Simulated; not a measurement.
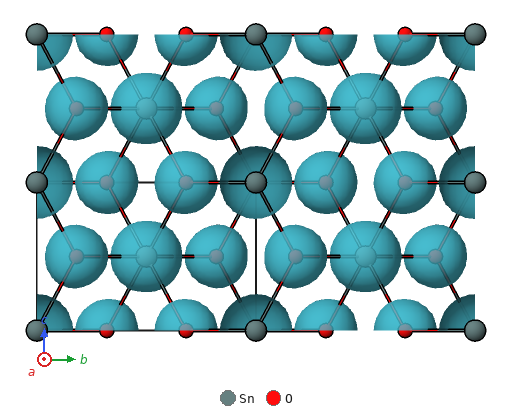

SnO2. Isosurface of the valence pseudo-density at 1.5 e/Å³ (cyan), seen along the a axis. Sticks mark near contacts.

Space group Pnnm; a structure from a database of computed crystals, not necessarily the ambient phase; changed on purpose from its base cell (shift of O3 along [0 1 0], its symmetry partners moved alike: +0.061 A in the relaxed cell; volume per atom at fixed shape 11.0290); not relaxed (largest force 1.6 eV/Å); computed pressure about 21 GPa in this cell.

Method: DFT LDA, scalar-relativistic, plane waves, PAW.

Core electrons are frozen (PAW), and the valence fields are smoothed inside the atomic spheres.

What does this surface tell about the bonding?

Answer. At this value the density breaks into separate islands; it holds about 60 % of the electrons treated as valence (semicore included). It bridges none of the near contacts. It is pinched off along the shortest Sn–O (1.98 Å) and Sn–O (2.04 Å) contacts. On the grid the lowest density along these lines, outside the cores, is 0.8 e/Å³ (Sn–O, 1.98 Å) and 0.7 e/Å³ (Sn–O, 2.04 Å).

Metal or insulator at this level of theory?

Answer. It is gapped, with a Kohn–Sham gap of 2.2 eV on the k-point mesh (the band edges may lie off the mesh, which would make the gap smaller).

Run time: the LDA single point behind this (6 atoms in its input) needed 8.6 s on 2 threads of Intel Xeon Platinum 8375C (Ice Lake), with a peak memory of 0.51 GiB. Launch command: `dft run input.yaml --threads 2 --pin off --max-ram 4096MiB --backend cpu --events-out ev --progress --plain --runs-dir out`. The host was shared with other jobs. The program was a development build.
